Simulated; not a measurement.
# The band structure of HgBr₂

A single layer of HgBr₂ with a hexagonal cell, 3.2 Å from its lowest to its highest nuclei, with a = 4.133 Å in the plane. These bands were calculated with the PBE functional (a plane-wave cutoff of 420 eV and 8 × 8 × 1 k-points). Zero is the top of the valence band.

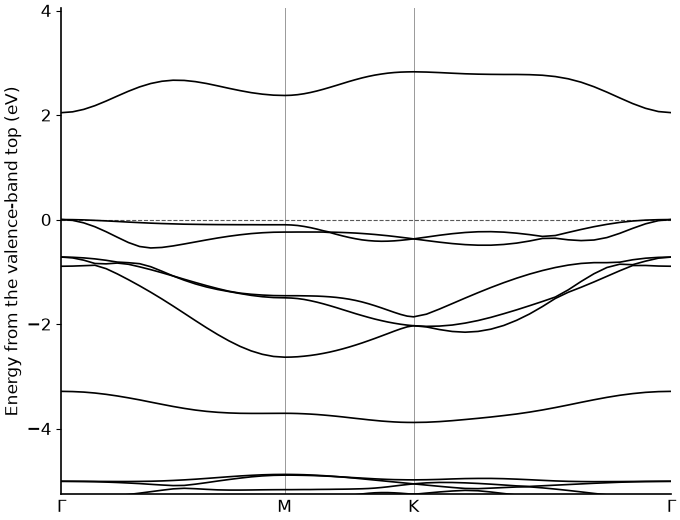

**Where on the path is the highest filled state?** At Γ.

**Where is the bottom of the conduction band?** At Γ.

**Is the gap on this path direct, and how large is it?** Direct, 2.04 eV.

PBE as a rule gives too small a gap, so the measured one is probably larger. Spin–orbit coupling is left out.

The run (SCF and bands, PBE, HgBr2, 3 atoms, k-mesh 8×8×1, cutoff 420 eV) took 3.1 s on 4 threads of Intel Xeon Platinum 8259CL at 2.50GHz (Skylake/Cascade Lake), shared host.
